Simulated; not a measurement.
**HfO2 (P2_1/c): O_i (6-fold void), q = +1**

Wanted: the geometry of O_i (6-fold void) at charge +1 in HfO2 (P2_1/c), and the states that it brings. We take a cell of 96 host atoms with 1 O put in.

Main program and level: unnamed code; plane-wave PAW DFT, r2SCAN; relaxation and single points of a defect supercell at fixed charge in a uniform background.

## (1) The structure

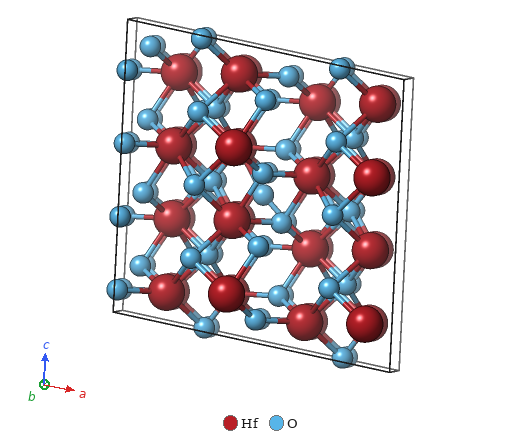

The starting structure, seen slightly off an axis (hafnium red, oxygen blue). Bonds to atoms that aren't drawn are left out.

The cell holds 97 atoms: 32 Hf and 65 O. Cell: a = 10.229 Å, b = 10.363 Å, c = 10.593 Å, α = 90.0°, β = 99.5°, γ = 90.0°. It derives from HfO2 (space group P2_1/c). Nearest the centre at fractional (0.460, 0.238, 0.001): O97 at 0.00 Å, O57 at 1.99 Å, Hf3 at 1.99 Å, O10 at 2.02 Å, O72 at 2.02 Å, O23 at 2.09 Å, O7 at 2.22 Å, Hf61 at 2.59 Å. The cell carries charge +1.

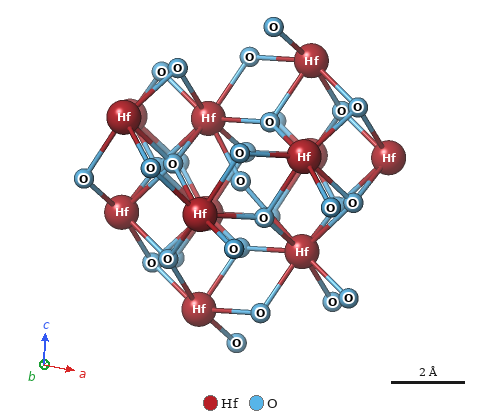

The atoms within 5 Å of the centre.

Screening for the image-charge correction: ε∞ = principal values (4.68, 5.06, 5.10), ε0 = principal values (15.30, 19.46, 21.76), computed on the host (DFPT, PBEsol, on the r2SCAN cell), and a cell off the functional's own equilibrium shifts the ionic part.

The cell's shortest repeat is 10.2 Å.

The total moment is held at 1 μB.

## (2) Geometry, r2SCAN

Each atom starts 0.05 Å or so off its site in a random direction. Forces are taken at one point at (¼, ¼, ¼). The cell holds 1 electron fewer than the neutral one, with a uniform background that keeps it neutral on the whole. The electron count is odd, so at least one spin is unpaired; this run locks the moment at 1 μB.

Contents of qp1_M1.relax/input.yaml:

```yaml
crystal:
  lattice:
    - [5.11472524, 0.0, 0.00439096]
    - [0.0, 5.18131434, 0.0]
    - [-0.8752188, 0.0, 5.22383757]
  atoms:
    - { symbol: Hf, position: [0.27617734, 0.45817284, 0.70826142] }
    - { symbol: Hf, position: [0.72382266, 0.95817284, 0.79173858] }
    - { symbol: Hf, position: [0.72382266, 0.54182716, 0.29173858] }
    - { symbol: Hf, position: [0.27617734, 0.04182716, 0.20826142] }
    - { symbol: O, position: [0.44799697, 0.74237157, 0.97842192] }
    - { symbol: O, position: [0.55200303, 0.24237157, 0.52157808] }
    - { symbol: O, position: [0.55200303, 0.25762843, 0.02157808] }
    - { symbol: O, position: [0.44799697, 0.75762843, 0.47842192] }
    - { symbol: O, position: [0.06994267, 0.33347536, 0.34426322] }
    - { symbol: O, position: [0.93005733, 0.83347536, 0.15573678] }
    - { symbol: O, position: [0.93005733, 0.66652464, 0.65573678] }
    - { symbol: O, position: [0.06994267, 0.16652464, 0.84426322] }
  supercell: [2, 2, 2]
  defects:
    - { interstitial: { symbol: O, position: [0.460359, 0.238119, 0.001468] } }
total_charge: 1
basis:
  ecutwfc: 500
  xc_grid: 2
hamiltonian:
  xc: r2scan
  pseudopotentials: { kind: paw, paw: { folder: soft_1 } }
kpoints:
  mp_grid: { grid: [1, 1, 1], shift: [0.25, 0.25, 0.25] }
magnetization:
  spin_polarized: true
  initial_magnetization: 1
  spin_locking: { lock_magnetization: hard }
scf:
  occupations: { method: fixed }
  max_iter: 60
output:
  forces: true
  charged_corrections:
    epsilon: [[5.04, 0.0, 0.14], [0.0, 5.06, 0.0], [0.14, 0.0, 4.74]]
    static_epsilon: [[21.35, 0.0, 1.58], [0.0, 19.46, 0.0], [1.58, 0.0, 15.71]]
relax:
  f_tol: 0.02
  max_steps: 80
  random_displacement: { amplitude: 0.05, seed: 2869 }
checkpoint:
  write: "../qp1_M1.relax.run"
  compress: false
  write_wavefunctions: true
  write_every: 100000
```

The run is started by

```
$ dft run input.yaml --threads 32 --pin off --max-ram 56524MiB --backend cuda --events-out ev --progress --plain --runs-dir out --max-vram 78GiB
```

What it wrote:

```text
[... repeated set-up lines and file paths are left out, and long positions are rounded to six places ...]
Warning: This run holds its total moment fixed (magnetization.spin_locking.lock_magnetization: hard) and mixes its density by anderson or broyden (scf.mixing.algorithm, typed or taken by auto). Slabs  [...]
Engine: dft, aarch64-unknown-linux-gnu
[...]
Pseudopotential: Hf, paw, valence charge 26, recommended cutoff 500 eV (meta_gga), soft_1/Hf.paw
Pseudopotential: O, paw, valence charge 6, recommended cutoff 500 eV (meta_gga), soft_1/O.paw
Functional definition: r2SCAN
[...]
Crystal: 97 atoms, lattice volume = 1107.655 Å³
Basis set: ecut = 500 eV, 28081 PW (Γ), exchange–correlation on 150×160×160 points (8 copies of the dense FFT grid, shifted against one another)
Bands: 734, of which v1, the nominal top of the filled ones, is band 611 counted from 1 (610 counted from 0)
[...]
k-points: 1
[...]
SCF 3 converged in 9 iterations: F = -540645.629846 eV  dr2 = 4.34e-5
[...]
relax step   7: F+E_penalty+E_count = -540646.23363920 eV  Δ(F+E_penalty+E_count) = -2.029e-1 eV  max|allowed force component| = 1.274e0 eV/Å  Δτ_max = 0.0880 Å  (7 SCF iters, dr2 threshold 1.00e-4 eV [...]
[... the SCF cycles and remarks between the steps are left out from here to the last step ...]
relax step  10: F+E_penalty+E_count = -540646.47423880 eV  Δ(F+E_penalty+E_count) = -3.209e-2 eV  max|allowed force component| = 2.323e-1 eV/Å  Δτ_max = 0.0441 Å  (7 SCF iters, dr2 threshold 1.00e-4 e [...]
[...]
SCF 12 converged in 14 iterations: F = -540646.486452 eV  dr2 = 2.47e-8
[...]
relax step  13: F+E_penalty+E_count = -540646.48671637 eV  Δ(F+E_penalty+E_count) = -2.644e-4 eV  max|allowed force component| = 5.383e-2 eV/Å  Δτ_max = 0.0079 Å  (9 SCF iters, accepted)
[...]
SCF 15 converged in 10 iterations: F = -540646.487588 eV  dr2 = 9.83e-8
[...]
SCF converged after 2 iterations
[...]
```

Run time: 35 s. Hardware: 1 × NVIDIA GB200 with 32 threads of Arm Neoverse V2, shared host; peak memory 4.1 GiB; 1.7 min of CPU time.

Step by step:

```csv
step,energy less that of the first step (eV),largest force component (eV/Å)
1,0.0000,2.8618
2,-3.2929,1.9513
3,-4.2388,0.6300
4,-4.3871,0.3945
5,-4.4967,0.7946
6,-4.6397,1.2278
7,-4.8426,1.2743
8,-5.0016,0.6596
9,-5.0511,1.3310
10,-5.0832,0.2323
11,-4.9093,0.8990
12,-5.0954,0.0541
13,-5.0957,0.0538
14,-5.0948,0.0825
15,-5.0966,0.0104
```

Relaxation steps 11, 14 were tried and not accepted.

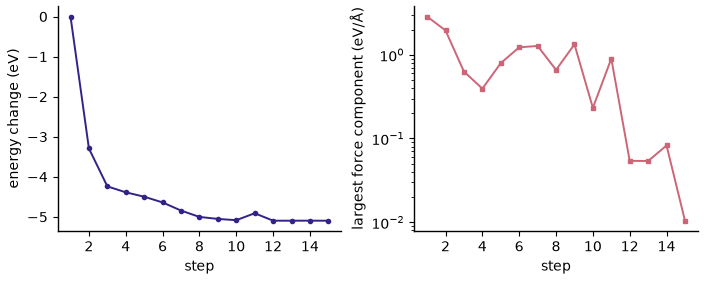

Energy and largest force along the relaxation.

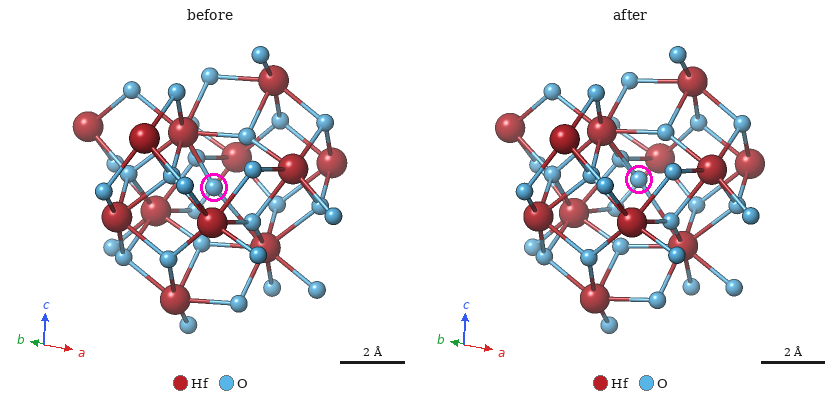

Before and after: the atoms that start within 5 Å of the centre. O97, which moves most, is ringed if it is among them.

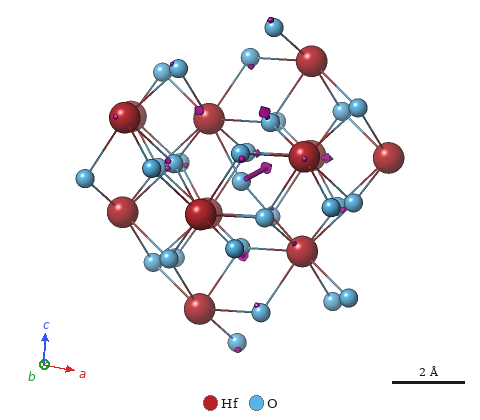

Displacements in the relaxation from the typed sites near the centre, exaggerated, the mean shift taken out; the longest in the cell stands for 0.69 Å.

The atoms that moved most (Å, from the sites as typed, ahead of the random displacement, the mean shift of all atoms taken out):

```csv
atom,dx,dy,dz,length
O97,0.321,0.545,0.288,0.695
O57,-0.129,-0.208,0.154,0.289
O23,0.057,0.157,-0.124,0.208
Hf76,0.170,0.087,0.010,0.191
Hf3,-0.118,-0.134,0.065,0.190
O10,0.122,-0.042,0.014,0.130
Hf14,-0.040,0.075,-0.089,0.123
O81,-0.011,-0.093,0.026,0.097
```

The largest force component ends at 0.0104 eV/Å, within the tolerance of 0.02 eV/Å. The energy fell by 5.10 eV, counted from the randomly displaced start.

Neighbours of O97 at the end:

```csv
atom,distance (Å)
O10,1.398
Hf3,2.156
O57,2.225
O23,2.306
O72,2.484
Hf61,2.566
O65,2.642
Hf14,2.775
O17,2.783
```

Among the atoms that came to bonding distance: O10–O97 1.40 Å (from 2.02).

## (3) Levels and charges at this geometry

Defect states can disperse in a cell of this size, so the energy is taken again at a 2×2×2 shifted mesh, on the relaxed structure. This run also reports how far each state near the gap is spread, and the spin density at the nuclei.

The sampling is now a 2×2×2 shifted mesh.

Contents of qp1_M1.point/input.yaml:

```yaml
crystal:
  checkpoint: "../qp1_M1.relax.run"
  host: checkpoint
total_charge: 1
basis:
  ecutwfc: 500
  xc_grid: 2
hamiltonian:
  xc: r2scan
  pseudopotentials: { kind: paw, paw: { folder: soft_1 } }
kpoints:
  mp_grid: { grid: [2, 2, 2], shift: [0.5, 0.5, 0.5] }
magnetization:
  spin_polarized: true
  initial_magnetization: 1
  spin_locking: { lock_magnetization: hard }
scf:
  occupations: { method: fermi_dirac, width: 0.01 }
  max_iter: 60
output:
  forces: true
  eigenvalues: true
  charged_corrections:
    epsilon: [[5.04, 0.0, 0.14], [0.0, 5.06, 0.0], [0.14, 0.0, 4.74]]
    static_epsilon: [[21.35, 0.0, 1.58], [0.0, 19.46, 0.0], [1.58, 0.0, 15.71]]
    defect_position: [0.460359, 0.238119, 0.001468]
  eigenstates: { localisation: true }
  populations: true
  efg: {}
checkpoint:
  read: "../qp1_M1.relax.run"
  write: "../qp1_M1.point.run"
  compress: false
  write_wavefunctions: false
  write_every: 100000
```

What it wrote:

```text
[...]
crystal.checkpoint: the structure is that of <dir>, a `relax` run, at its step 15: its result, under r2scan at a charge of 1 e; 97 atoms read, 0 with a starting moment; crystal.structure_sha256 for th [...]
Hf: output.efg is read without spin–orbit coupling, which moves field gradients at and beside such atoms by some per cent and up to a factor of two; PAW files take it under magnetization.noncollinear  [...]
[...]
Crystal: 97 atoms, lattice volume = 1107.655 Å³
Basis set: ecut = 500 eV, 28081 PW (Γ), exchange–correlation on 150×160×160 points (8 copies of the dense FFT grid, shifted against one another)
[...]
k-points: 4 of 8 (time reversal used)
[...]
SCF iter   1: F=—  HF=-540646.474595 eV  |F-HF|=—  |Δ(HF+E_count)|=         —  Δρ=7.06e-5 (↑1.80e-5 ↓7.06e-5)  dr2=6.62e-5  dr2_τ=1.26e-6  dr2_m=1.24e-5  M=1.000 μB ∫|m|=1.184 μB  β_m=1.20  ethr=3.22e [...]
[...]
SCF 1 converged in 7 iterations: F = -540646.481252 eV  dr2 = 3.37e-8
[...]
SCF converged after 7 iterations
[...]
--- Löwdin populations: 97 sites ---
[...]
spilling = 0.002676 (of n_electrons = 1221.000000)
[...]
```

Elapsed: 16 s, on 1 × NVIDIA GB200 with 32 threads; peak memory 5.4 GiB; 4.2 min of CPU time.

Under r2SCAN at a 2×2×2 shifted mesh the largest force component on this structure is 0.01 eV/Å.

States next to the filling edge at the first k-point, on the run's own zero (eigenstates.tsv). The participation number counts the atoms that a state is spread over, of 97; bands count from 0.

```csv
spin,band,energy (eV),occupation,participation,largest share on,share
down,604,12.212,1.00,36.2,O72,0.06
down,605,12.262,1.00,35.4,O23,0.07
down,606,12.312,1.00,59.7,O12,0.03
down,607,12.345,1.00,38.9,O9,0.04
down,608,12.559,1.00,30.0,O22,0.06
down,609,12.583,1.00,32.5,O24,0.05
down,610,13.895,0.00,4.0,O97,0.42
down,611,17.425,0.00,45.9,Hf76,0.08
down,612,17.550,0.00,59.9,Hf87,0.03
down,613,17.656,0.00,66.8,Hf27,0.03
down,614,17.745,0.00,42.3,Hf76,0.08
up,605,12.223,1.00,43.3,O69,0.06
up,606,12.303,1.00,58.9,O95,0.03
up,607,12.327,1.00,35.7,O9,0.06
up,608,12.477,1.00,19.0,O96,0.09
up,609,12.564,1.00,32.5,O57,0.06
up,610,12.594,1.00,32.8,O57,0.07
up,611,17.392,0.00,35.5,Hf76,0.10
up,612,17.546,0.00,59.4,Hf87,0.04
up,613,17.653,0.00,66.6,Hf27,0.03
up,614,17.702,0.00,38.8,O97,0.07
up,615,17.801,0.00,63.1,Hf73,0.04
```

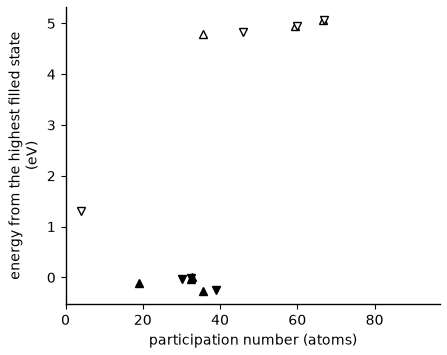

States next to the filling edge at the first k-point: energy against spread. Filled marks are occupied, open marks empty; triangles up and down are the spins.

Under r2SCAN at the first k-point of a 2×2×2 shifted mesh, the highest filled state is spin up, spread over 33 of 97 atoms, and the lowest empty one, 1.30 eV above it, is spin down, spread over 4 of 97 atoms.

The largest moments in the atoms' spheres: O97 0.36, O57 0.21, O23 0.12, O10 0.09, O60 0.02, O11 0.01 μB.

Isotropic hyperfine couplings from the contact spin densities (Fermi contact term with core polarisation, no dipolar part), the largest:

```csv
atom,isotope,distance from the centre (Å),contact spin density (e/Å³),A (MHz)
O97,17O,0.69,0.587,-52.7
O57,17O,2.18,0.393,-35.3
O23,17O,2.28,0.261,-23.4
O10,17O,1.98,0.217,-19.5
Hf3,177Hf,2.10,-0.575,-15.5
Hf52,177Hf,3.02,-0.244,-6.6
Hf49,177Hf,3.90,-0.214,-5.7
Hf14,177Hf,2.96,0.200,5.4
Hf61,177Hf,2.54,-0.169,-4.5
O60,17O,4.72,0.0492,-4.4
```

From the caveats of place-levels on the r2SCAN run of this state at a 2×2×2 shifted mesh, each cut to its opening words:

- charge +1 (1 μB): its displacements don't fall off away from the defect: farther atoms stand 0.019 Å off the host's places
- charge +1 (1 μB): flagged: stability check not made

## (4) What came out

```json
{
  "charge": "+1",
  "total moment": "1.00 μB, locked in the input",
  "energy gained in the first finished relaxation of this state as set up": "5.10 eV, from the start as set up",
  "largest displacement from the places given at the start": "0.69 Å",
  "neighbours of O97": "O 1.40, Hf 2.16, O 2.22, O 2.31, O 2.48, Hf 2.57 Å",
  "correction by place-levels, image charge and alignment (r2SCAN)": "0.17 eV",
  "highest filled state at the first k-point": "spin up, spread over 33 of 97 atoms",
  "lowest empty state at the first k-point": "1.30 eV above it, spin down, spread over 4 of 97 atoms",
  "largest moment in an atom's sphere": "0.36 μB on O97",
  "largest contact hyperfine coupling": "-53 MHz (17O, O97)"
}
```

What this shows: At charge +1 the cell relaxes by 5.10 eV from its start (a figure that depends in part on that start) in its first finished relaxation; after the last one (r2SCAN) atoms stand up to 0.69 Å from the places given at the start; at the first k-point the highest filled state is spread over 33 of 97 atoms and the lowest empty one lies 1.30 eV above it. place-levels (r2SCAN) holds charge +1 at 1 μB, and puts (+1/0) at 0.36 eV above the valence top, with a gap of 4.60 eV. The energy fell by 5.097 eV from the randomly displaced start; against the sites as typed, O97 ends farthest off, by 0.69 Å, once the mean shift is taken out. O97 ends 0.69 Å from where it was put, so the defect's name tells the start alone. Against a neutral run at the same places, place-levels reads the difference in charge as narrow (1.21 Å where it is widest against the cell, wide from 1.81 Å); the carrier so read can be that of either run. Keep in mind: r2SCAN makes the gap too small and tends to spread out bound carriers; spin–orbit coupling, which can matter with heavy atoms, is left out.

[Logs are printed without paths, hosts, clocks, repeated set-up lines and the standing remarks that a program may print on its own settings, such as how far it seeks lower states.]

[Hosts, paths, dates, database ids (printed as entryN), source tags and the programs' standing remarks are cut or masked in the printed files.]

[A defect's name tells the site on which it was built; relaxed atoms can leave that site.]

[For some hosts the program warned that the k-mesh of the response run may be too coarse for force constants and the static dielectric constant; such warnings are not shown here.]
